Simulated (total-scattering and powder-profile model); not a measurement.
# Pair distribution function of BaSi

BaSi in the orthorhombic space group Cmcm, a = 5.028 Å, b = 11.929 Å and c = 4.131 Å. The reduced pair distribution function G(r) below was computed from this structure for neutrons, with data up to Q = 25 Å⁻¹.

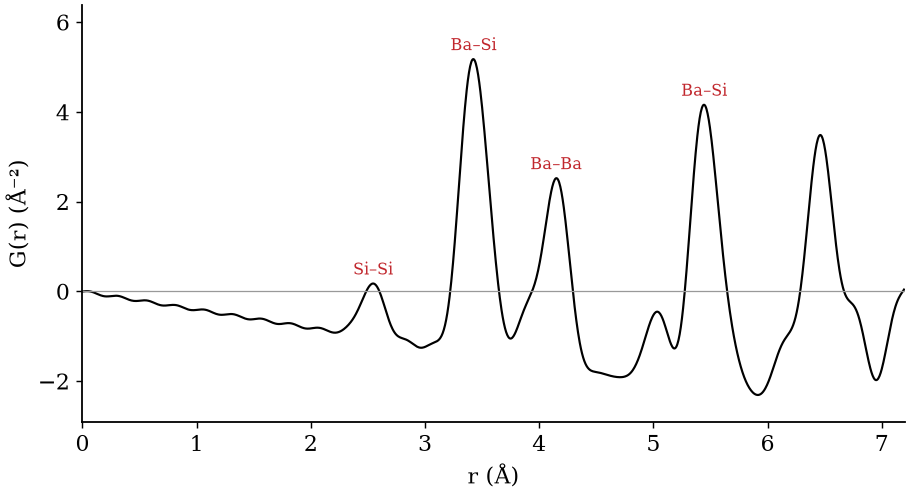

Si–Si pairs make the first peak, at 2.55 Å. In the structure Si has two Si neighbours at 2.54 Å. Next come Ba–Si pairs at 3.38 to 3.55 Å. Below the first distance there are no pairs, so G(r) falls along −4πρ₀r, here with ρ₀ = 0.032 atoms/Å³; the ripples on that line and between the peaks come from the cut at Q = 25 Å⁻¹.

| pair | distance (Å) | neighbours per first atom |
| --- | --- | --- |
| Si–Si | 2.54 | 2 |
| Ba–Si | 3.38 to 3.55 | 7 |
| Ba–Ba | 3.93 | 2 |
| Ba–Ba | 4.13 to 4.18 | 6 |
| Si–Si | 4.13 | 2 |
| Ba–Ba | 5.03 | 2 |
| Si–Si | 5.03 | 2 |
